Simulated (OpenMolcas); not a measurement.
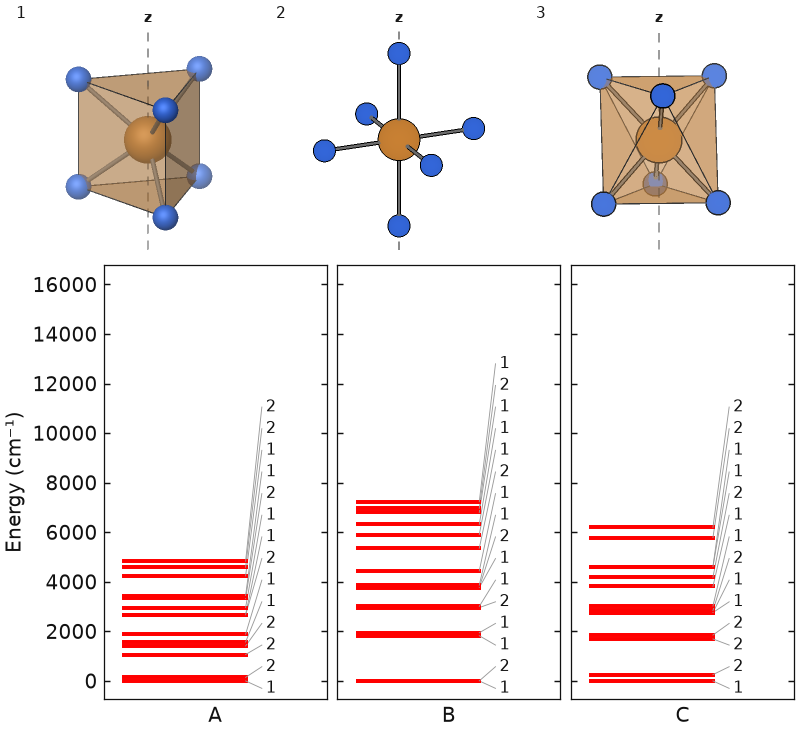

Cu³⁺ (3d⁸) among point charges in three arrangements (top) and its lowest levels in each (bottom, numbers are degeneracies). Computed with OpenMolcas: state-averaged CASSCF, active space 8 electrons in the shell 3d, basis ANO-RCC-VDZP, DKH2 scalar Hamiltonian, spin-orbit coupling by RASSI with atomic mean-field integrals.

(1) 6 point charges of −2 e at 1.93 Å, arranged as: trigonal prism (D3h), axial distortion 1.05
(2) 6 point charges of −2 e at 1.9 Å, arranged as: tetragonal octahedron (D4h), axial distortion 1.13
(3) 6 point charges of −0.65 e at 1.86 Å, arranged as: trigonal antiprism (D3d), axial distortion 0.89

### Match the level schemes to the arrangements.

A is (3). The ground level is A₁, non-degenerate, 100 % from states of spin multiplicity 3. The next level lies at 144 cm⁻¹ (E). B is (2). The ground level is B₂, non-degenerate, 100 % from states of spin multiplicity 3. The next level lies at 1.3 cm⁻¹ (E). C is (1). The ground level is A₁, non-degenerate, 100 % from states of spin multiplicity 3. The next level lies at 254 cm⁻¹ (E).

Caveat: point charges lack covalency, field too small at true ligand charges.

Time and hardware: 3 timed runs behind this took 4.3 to 5.4 s of wall time each, on one thread (processor not recorded). Launch command: `OMP_NUM_THREADS=1 MOLCAS_MEM=1689 MOLCAS_PROJECT=a pymolcas a.inp > a.log`.
